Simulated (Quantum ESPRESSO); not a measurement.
# PrVO3: parallel and opposed starts, part 2 of 2

Wanted: the moments of PrVO3 and the energy of each order that was tried.

Quantum ESPRESSO 7.5; PBE with U = 6 eV on Pr f and U = 3.2 eV on V d (atomic projectors); plane waves with SSSP 1.3 efficiency PBE potentials, no spin-orbit coupling.

So far: Starting point; Run 1, typed as ferro ++.

## (3) Run 2 (ferri +−)

pw.in reads:

```
&CONTROL
  calculation = 'scf'
  prefix = 'pwscf'
  outdir = './tmp'
  pseudo_dir = './pseudo'
  disk_io = 'nowf'
/
&SYSTEM
  ibrav = 0
  nat = 5
  ntyp = 3
  ecutwfc = 69
  ecutrho = 550
  nbnd = 31
  occupations = 'smearing'
  smearing = 'fd'
  degauss = 0.00734986
  nspin = 2
  starting_magnetization(1) = 0.1538
  starting_magnetization(2) = -0.1538
  starting_magnetization(3) = 0
/
&ELECTRONS
  conv_thr = 5d-06
  electron_maxstep = 150
  mixing_beta = 0.3
/
ATOMIC_SPECIES
Pr    140.9077 Pr.paw.z_13.atompaw.wentzcovitch.v1.2.upf
V      50.9415 v_pbe_v1.4.uspp.F.UPF
O      15.9990 O.pbe-n-kjpaw_psl.0.1.UPF
CELL_PARAMETERS bohr
   7.3510346248    0.0000000000    0.0000000000
   0.0000000000    7.3510346248    0.0000000000
   0.0000000000    0.0000000000    7.3510346248
ATOMIC_POSITIONS crystal
Pr      0.0000000000    0.0000000000    0.0000000000
V       0.5000000000    0.5000000000    0.5000000000
O       0.5000000000    0.5000000000    0.0000000000
O       0.0000000000    0.5000000000    0.5000000000
O       0.5000000000    0.0000000000    0.5000000000
K_POINTS automatic
6 6 6 0 0 0
HUBBARD {atomic}
U Pr-4f 6.0000
U V-3d 3.2000
```

Run with:

```bash
$ OMP_NUM_THREADS=1 mpirun -n 2 pw.x -nk 2 -in pw.in > pw.out
```

The log of the run:

```text
[banner, memory and clock lines left out]
Program PWSCF v.7.5 starts

     file Pr.paw.z_13.atompaw.wentzcovitch.v1.2.upf: wavefunction(s)  6S 0P 5D 0D 0F renormalized
     file O.pbe-n-kjpaw_psl.0.1.UPF: wavefunction(s)  2P renormalized
     Message from routine setup:
     using ibrav=0 with symmetry is DISCOURAGED, use correct ibrav instead

     bravais-lattice index     =            0
     lattice parameter (alat)  =       7.3510  a.u.
     unit-cell volume          =     397.2331 (a.u.)^3
     number of atoms/cell      =            5
     number of atomic types    =            3
     number of electrons       =        44.00
     number of Kohn-Sham states=           31
     kinetic-energy cutoff     =      69.0000  Ry
     charge density cutoff     =     550.0000  Ry
     scf convergence threshold =      5.0E-06
     mixing beta               =       0.3000
     number of iterations used =            8  plain     mixing
     Exchange-correlation= SLA  PW   PBX  PBC
                           (   1   4   3   4   0   0   0)
     Hubbard projectors: atomic
     Hubbard parameters of DFT+U (Dudarev formulation) in eV:
     U(Pr-4f) =  6.0000
     U(V-3d) =  3.2000

     Internal variables: lda_plus_u =T, lda_plus_u_kind = 0

     Internal variables: orbital_resolved =F, hub_pot_fix =F, apply_U = F

     celldm(1)=   7.351035  celldm(2)=   0.000000  celldm(3)=   0.000000
     celldm(4)=   0.000000  celldm(5)=   0.000000  celldm(6)=   0.000000

     crystal axes: (cart. coord. in units of alat)
               a(1) = (   1.000000   0.000000   0.000000 )
               a(2) = (   0.000000   1.000000   0.000000 )
               a(3) = (   0.000000   0.000000   1.000000 )

     reciprocal axes: (cart. coord. in units 2 pi/alat)
               b(1) = (  1.000000  0.000000  0.000000 )
               b(2) = (  0.000000  1.000000  0.000000 )
               b(3) = (  0.000000  0.000000  1.000000 )

     PseudoPot. # 1 for Pr read from file:
     Pr.paw.z_13.atompaw.wentzcovitch.v1.2.upf
     Pseudo is Projector augmented-wave + core cor, Zval = 13.0

     PseudoPot. # 2 for V  read from file:
     v_pbe_v1.4.uspp.F.UPF
     Pseudo is Ultrasoft + core correction, Zval = 13.0

     PseudoPot. # 3 for O  read from file:
     O.pbe-n-kjpaw_psl.0.1.UPF
     Pseudo is Projector augmented-wave + core cor, Zval =  6.0

     atomic species   valence    mass     pseudopotential
     Pr               13.00   140.90770     Pr( 1.00)
     V                13.00    50.94150     V ( 1.00)
     O                 6.00    15.99900     O ( 1.00)

     Starting magnetic structure
     atomic species   magnetization
     Pr              0.154
     V              -0.154
     O               0.000

     48 Sym. Ops., with inversion, found

   Cartesian axes

     site n.     atom                  positions (alat units)
         1        Pr     tau(   1) = (   0.0000000   0.0000000   0.0000000  )
         2        V      tau(   2) = (   0.5000000   0.5000000   0.5000000  )
         3        O      tau(   3) = (   0.5000000   0.5000000   0.0000000  )
         4        O      tau(   4) = (   0.0000000   0.5000000   0.5000000  )
         5        O      tau(   5) = (   0.5000000   0.0000000   0.5000000  )

     number of k points=    20  Fermi-Dirac smearing, width (Ry)=  0.0073
                       cart. coord. in units 2pi/alat
        k(    1) = (   0.0000000   0.0000000   0.0000000), wk =   0.0046296
        k(    2) = (   0.0000000   0.0000000   0.1666667), wk =   0.0277778
        k(    3) = (   0.0000000   0.0000000   0.3333333), wk =   0.0277778
        k(    4) = (   0.0000000   0.0000000  -0.5000000), wk =   0.0138889
        k(    5) = (   0.0000000   0.1666667   0.1666667), wk =   0.0555556
        [... 15 further k-points ...]

     Dense  grid:    86407 G-vectors     FFT dimensions: (  60,  60,  60)

     Smooth grid:    30839 G-vectors     FFT dimensions: (  40,  40,  40)

     Check: negative core charge=   -0.000002
     Generating pointlists ...
     new r_m :   0.2917 (alat units)  2.1442 (a.u.) for type    1
     new r_m :   0.2063 (alat units)  1.5162 (a.u.) for type    2
     new r_m :   0.2063 (alat units)  1.5162 (a.u.) for type    3

     Initial potential from superposition of free atoms

     starting charge      43.9914, renormalised to      44.0000

     negative rho (up, down):  1.690E-04 2.332E-04

     STARTING HUBBARD OCCUPATIONS:

     =================== HUBBARD OCCUPATIONS ===================
     ------------------------ ATOM    1 ------------------------
     Tr[ns(  1)] (up, down, total) =   2.00000  0.00000  2.00000
     Atomic magnetic moment for atom   1 =   2.00000
     [... lines left out ...]
     ------------------------ ATOM    2 ------------------------
     Tr[ns(  2)] (up, down, total) =   0.00000  3.00000  3.00000
     Atomic magnetic moment for atom   2 =  -3.00000
     [... lines left out ...]
     Number of occupied Hubbard levels =    5.0000

     Atomic wfc used for Hubbard projectors are NOT orthogonalized

     Starting wfcs are   54 randomized atomic wfcs
     Checking if some PAW data can be deallocated...

     Self-consistent Calculation

     iteration #  1     ecut=    69.00 Ry     beta= 0.30
     Davidson diagonalization with overlap
     ethr =  1.00E-02,  avg # of iterations =  2.0

     =================== HUBBARD OCCUPATIONS ===================
     ------------------------ ATOM    1 ------------------------
     Tr[ns(  1)] (up, down, total) =   0.55012  0.05507  0.60520
     Atomic magnetic moment for atom   1 =   0.49505
     [... lines left out ...]
     ------------------------ ATOM    2 ------------------------
     Tr[ns(  2)] (up, down, total) =   1.02151  3.86662  4.88813
     Atomic magnetic moment for atom   2 =  -2.84512
     [... lines left out ...]
     Number of occupied Hubbard levels =    5.4933

     negative rho (up, down):  6.492E-04 1.126E-04

     total energy              =    -777.01545756 Ry
     estimated scf accuracy    <       3.80214771 Ry

     total magnetization       =    -2.55 Bohr mag/cell
     absolute magnetization    =     3.77 Bohr mag/cell

     iteration #  2     ecut=    69.00 Ry     beta= 0.30
     Davidson diagonalization with overlap
     ethr =  8.64E-03,  avg # of iterations =  3.5

     negative rho (up, down):  7.142E-04 1.275E-04

     total energy              =    -771.35572029 Ry
     estimated scf accuracy    <     104.27961357 Ry

     total magnetization       =    -0.60 Bohr mag/cell
     absolute magnetization    =     1.20 Bohr mag/cell

     [... further iterations left out ...]

     iteration # 33     ecut=    69.00 Ry     beta= 0.30
     Davidson diagonalization with overlap
     ethr =  3.16E-08,  avg # of iterations =  2.4

     negative rho (up, down):  1.987E-03 6.711E-05

     total energy              =    -778.52359117 Ry
     estimated scf accuracy    <       0.00008996 Ry

     total magnetization       =     0.73 Bohr mag/cell
     absolute magnetization    =     4.18 Bohr mag/cell

     iteration # 34     ecut=    69.00 Ry     beta= 0.30
     Davidson diagonalization with overlap
     ethr =  3.16E-08,  avg # of iterations =  1.2

     negative rho (up, down):  1.987E-03 6.741E-05

     Magnetic moment per site  (integrated on atomic sphere of radius R)
     atom   1 (R=0.292)  charge=  9.6544  magn=  2.2528
     atom   2 (R=0.206)  charge=  9.6753  magn= -1.2948
     atom   3 (R=0.206)  charge=  5.3975  magn=  0.0300
     atom   4 (R=0.206)  charge=  5.3975  magn=  0.0300
     atom   5 (R=0.206)  charge=  5.3975  magn=  0.0300

     End of self-consistent calculation

     =================== HUBBARD OCCUPATIONS ===================
     ------------------------ ATOM    1 ------------------------
     Tr[ns(  1)] (up, down, total) =   2.41235  0.06577  2.47812
     Atomic magnetic moment for atom   1 =   2.34659
     [... lines left out ...]
     ------------------------ ATOM    2 ------------------------
     Tr[ns(  2)] (up, down, total) =   1.41446  3.07764  4.49210
     Atomic magnetic moment for atom   2 =  -1.66318
     [... lines left out ...]
     Number of occupied Hubbard levels =    6.9702

     [... lines left out ...]
     the Fermi energy is    14.3760 ev

!    total energy              =    -778.52360063 Ry
     estimated scf accuracy    <       0.00000367 Ry
     smearing contrib. (-TS)   =      -0.02361636 Ry
     internal energy E=F+TS    =    -778.49998428 Ry

     The total energy is F=E-TS. E is the sum of the following terms:
     one-electron contribution =     -79.79635496 Ry
     hartree contribution      =      72.66671852 Ry
     xc contribution           =     -54.44727949 Ry
     ewald contribution        =    -269.32672488 Ry
     Hubbard energy            =       0.47775556 Ry
     one-center paw contrib.   =    -448.07409903 Ry

     total magnetization       =     0.74 Bohr mag/cell
     absolute magnetization    =     4.18 Bohr mag/cell

     convergence has been achieved in  34 iterations
```

It took 3.1 min on 2 MPI ranks of Arm Neoverse V2, shared host; peak memory 1.1 GiB; 6.2 min of CPU time.

Spin moment in the atom's sphere by atom:

```
atom  spin moment in the atom's sphere (μB)
 Pr1                                   2.25
  V2                                  -1.29
  O3                                   0.03
  O4                                   0.03
  O5                                   0.03
```

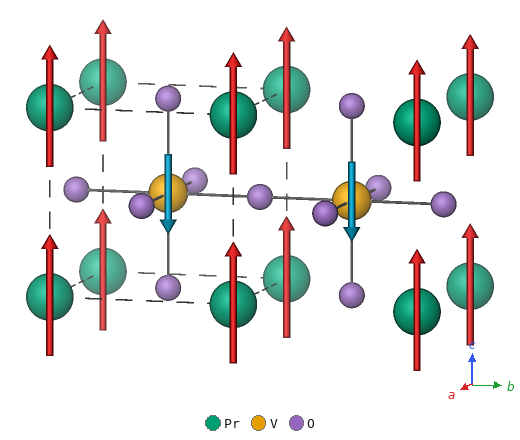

Spin moment in the atom's sphere as arrows, the longest 2.25 μB. Up and down stand for the sign. Arrows give size and sign along the axis of quantisation, drawn up and down the page. The two directions have two colours. 1×2×1 cells are drawn. Some periodic images of atoms are drawn too.

Read from the output:

```
smearing term TS       : 0.3213 eV
magnetization          : 0.737 μB
absolute magnetization : 4.178 μB
final state            : ferrimagnetic
```

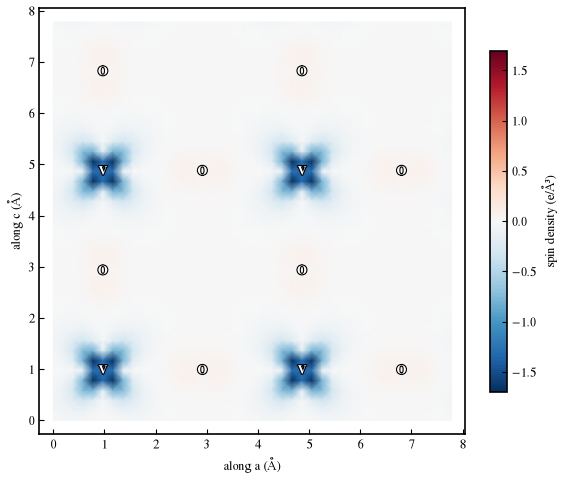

Spin density in the ac plane at fractional y = 0.500, with atoms of V and O within 0.2 Å of it. The map starts off the cell's origin, so that atoms lie inside it.

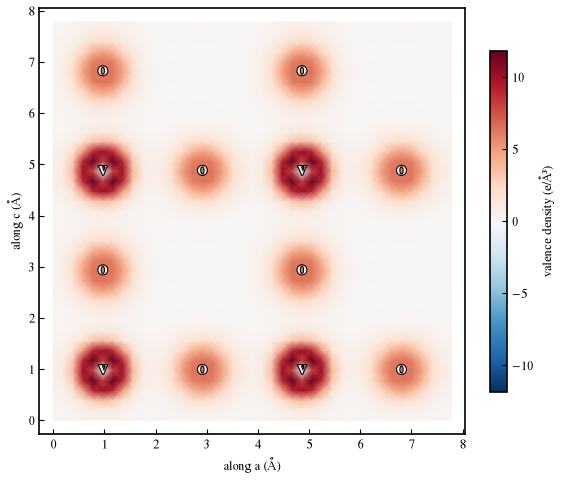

Valence density in the ac plane at fractional y = 0.500, with atoms of V and O within 0.2 Å of it. It is the smooth field of the valence electrons, not physical close to the nuclei. The map starts off the cell's origin, so that atoms lie inside it.

## (4) Run 3, typed as no spin polarisation

Changes to pw.in since step 3:

```diff
@@ -17,6 +17,2 @@
   degauss = 0.00734986
-  nspin = 2
-  starting_magnetization(1) = 0.1538
-  starting_magnetization(2) = -0.1538
-  starting_magnetization(3) = 0
 /
```

The log of the run:

```text
     [... lines left out ...]
Program PWSCF v.7.5 starts
     [... lines left out ...]
     number of atoms/cell      =            5
     [... lines left out ...]
     number of electrons       =        44.00
     number of Kohn-Sham states=           31
     kinetic-energy cutoff     =      69.0000  Ry
     charge density cutoff     =     550.0000  Ry
     scf convergence threshold =      5.0E-06
     [... lines left out ...]
     48 Sym. Ops., with inversion, found
     [... lines left out ...]
     number of k points=    20  Fermi-Dirac smearing, width (Ry)=  0.0073
     [... lines left out ...]
     iteration # 34     ecut=    69.00 Ry     beta= 0.30
     [... lines left out ...]
     Tr[ns(  1)] =   2.22802
     [... lines left out ...]
     Tr[ns(  2)] =   4.65029
     [... lines left out ...]
     the Fermi energy is    15.4939 ev
!    total energy              =    -778.24683016 Ry
     estimated scf accuracy    <       0.00000492 Ry
     smearing contrib. (-TS)   =      -0.04089196 Ry
     [... lines left out ...]
     convergence has been achieved in  34 iterations
```

It took 100 s on 2 MPI ranks; peak memory 1 GiB.

Read from the output:

```
smearing term TS : 0.5564 eV
final state      : non-magnetic (no spin polarisation)
```

## (5) The states side by side

An order is kept where moments of 0.15 μB or more survive with the typed signs; meshes match where a doubled cell samples the same k points as the first cell.

Ferrimagnetic means that a moment over 0.15 μB on a transition or rare-earth metal, induced ones included, opposes the net moment. Orders:

```
               start    final state  typed order kept  energy over the lowest (meV a seeded atom)  largest site moment (μB)  net moment (μB a cell of the first run)  mesh matched  CPU time (s)
            ferro ++  ferromagnetic               yes                                           0                     2.381                                        4           yes           406
            ferri +-  ferrimagnetic               yes                                       610.5                     2.253                                   0.7368           yes         370.6
no spin polarisation   non-magnetic                 -                                        2493                         0                                        0           yes         199.3
```

## (6) Fillings of the first corrected shells

```
   start  type  spin                         occupation numbers
ferro ++    Pr    up  0.009 0.014 0.014 0.014 0.826 0.826 0.826
ferro ++    Pr  down  0.004 0.004 0.004 0.005 0.013 0.013 0.013
ferro ++     V    up              0.457 0.457 0.713 0.713 0.713
ferro ++     V  down              0.201 0.201 0.201 0.416 0.416
ferri +-    Pr    up  0.015 0.015 0.015 0.562 0.602 0.602 0.602
ferri +-    Pr  down  0.005 0.005 0.005 0.009 0.014 0.014 0.014
ferri +-     V    up              0.199 0.199 0.199 0.409 0.409
ferri +-     V  down              0.447 0.447 0.728 0.728 0.728
```

## (7) What came out

```
moments, largest by run                         : 2.38, 2.25, 0 μB
spread of the energies of the runs with moments : 611 meV a seeded atom
```

What this shows: Under a U these runs seem to end in unlike orbital states: the fillings of their corrected shells differ, or their energies lie too far apart for exchange alone. The differences are then no exchange energies, and the ranking says little of the magnetic order. Seeding all runs from one set of occupation matrices is the usual remedy. Open 4f shells have many stationary orbital fillings, so the state need not be the lowest, and spin-only moments miss the orbital part. Energies are free energies at an electronic temperature of 1160 K, which lowers moments and differences where the moments are itinerant. The smearing term is large for its width, so states at the Fermi level are partly filled: at this level the cell is a metal or has a gap of a few widths at most. Degenerate orbitals of a corrected shell are partly filled. Whether a state of lower symmetry lies under this one was not tested; under a U it often does.

[Logs and program files are shortened in this print: banners, set-up blocks, solver, clock and traceback lines can be left out without a mark of their own.]

[Logs are printed without paths, hosts, clocks, repeated set-up lines and the standing remarks that a program may print on its own settings, such as how far it seeks lower states.]

[Hosts, paths, dates, database ids (printed as entryN), source tags and the programs' standing remarks are cut or masked in the printed files.]

[Where a cell is said to come from a database of computed structures, the database is the Materials Project.]
